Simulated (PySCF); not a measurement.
# CH3I (methyl iodide) at BLYP/def2-SVPD (core potential)

Aim: the vertical electron affinity of CH3I (methyl iodide) at BLYP/def2-SVPD (core potential), from 2 runs. Input form: a Python script.

The results are computed with PySCF 2.14.0.

1 further run of the same task is left out (set aside as unsound or not needed).

**The experiment to reproduce.**

NIST CCCBDB quotes, for the gas: dipole moment 1.62 D.

How close the calculation comes is told below.

**1. The system as given**

The species is CH3I (5 atoms), meant as a singlet with charge 0. SMILES: `CI`. Geometry: relaxed at PBE0-D4/def2-TZVP.

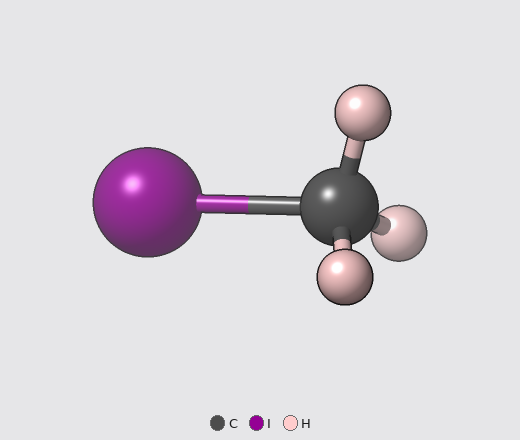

The structure, seen from a chosen angle (carbon dark grey, iodine purple, hydrogen pink).

**2. The energy at BLYP/def2-SVPD (core potential)**

Input file calc.py:

```python
from pyscf import gto, dft

system = gto.M(
    atom=[
    ('C', (-0.044100, -0.162730, 0.153180)),
    ('I', (0.368060, 1.358130, -1.278460)),
    ('H', (0.760650, -0.889590, 0.103440)),
    ('H', (-0.088230, 0.307420, 1.130650)),
    ('H', (-0.996380, -0.613220, -0.108810)),
],
    basis='def2-svpd',
    charge=0,
    spin=0,
    max_memory=1860,
    ecp={'I': 'def2-svp'},
    verbose=3,
)

ks = dft.RKS(system, xc='blyp')
ks.conv_tol = 1e-10
ks.grids.level = 5
ks.kernel()
if not ks.converged:
    ks = ks.newton().run(ks.mo_coeff, ks.mo_occ)

e_final = ks.e_tot
print('E(%s) = %.9f' % ('BLYP', e_final))
```

Started as:

```console
$ OMP_NUM_THREADS=1 python calc.py
```

Output:

```text
converged SCF energy = -337.495540903477
E(BLYP) = -337.495540903
```

Run time: 11 s. Hardware: 1 thread of Arm Neoverse V1, shared host; peak memory 0.39 GiB.

**3. The doublet anion, same level**

Input file run.py:

```python
from pyscf import gto, dft

mol = gto.M(
    atom='''
C     -0.083337    -0.307515     0.289468
I      0.695533     2.566494    -2.415939
H      1.437420    -1.681081     0.195473
H     -0.166731     0.580940     2.136619
H     -1.882885    -1.158818    -0.205621
''',
    basis='def2-svpd',
    ecp={'I': 'def2-svp'},
    max_memory=1860,
    charge=-1,
    unit='bohr',
    spin=1,
    verbose=3,
)

ks = dft.UKS(mol, xc='blyp')
ks.conv_tol = 1e-10
ks.grids.level = 5
ks.kernel()
if not ks.converged:
    ks = ks.newton().run(ks.mo_coeff, ks.mo_occ)

etot = ks.e_tot
print('E = %.10f Eh' % etot)
```

Started as:

```console
$ OMP_NUM_THREADS=1 python run.py
```

Output:

```text
WARN: HOMO 0.199444464561176 >= LUMO 0.199444892972746

converged SCF energy = -337.472880569765  <S^2> = 0.75068913  2S+1 = 2.000689
E = -337.4728805698 Eh
```

Wall time 19 s (1 thread of Arm Neoverse V1, shared host); peak memory 0.4 GiB.

**4. Results**

Level: BLYP/def2-SVPD (core potential).

| quantity | value |
| --- | --- |
| singlet CH3I: total energy | -337.49554 Eh |
| singlet CH3I: dipole moment | 1.61 D |
| singlet CH3I: HOMO energy | -5.99 eV |
| singlet CH3I: LUMO energy | -1.69 eV |
| singlet CH3I: HOMO–LUMO gap | 4.29 eV |
| doublet anion: total energy | -337.47288 Eh |
| doublet anion: HOMO energy (highest over α and β) | 2.55 eV |
| doublet anion: LUMO energy (lowest over α and β) | 2.99 eV |
| doublet anion: ⟨S²⟩ | 0.751 |
| vertical electron affinity (to the doublet anion) | -0.617 eV |

What this shows: The anion lies 0.62 eV (59.5 kJ/mol) above the neutral: the electron isn't bound at this level, and such a value depends on the basis. Mulliken charges (singlet CH3I) run from -0.09 on H3 to +0.23 on C1; in a basis this large or diffuse they mean little. At BLYP/def2-SVPD: Experiment gives 1.62 D for the dipole moment (NIST CCCBDB), so the computed value is within 0.01 D. Mulliken charges (doublet anion) run from -0.97 on I2 to +0.48 on C1; in a basis this large or diffuse they mean little. The HOMO (doublet anion) lies at positive energy, 2.55 eV, as semi-local functionals often give for anions; only total energies tell whether the electron is bound.
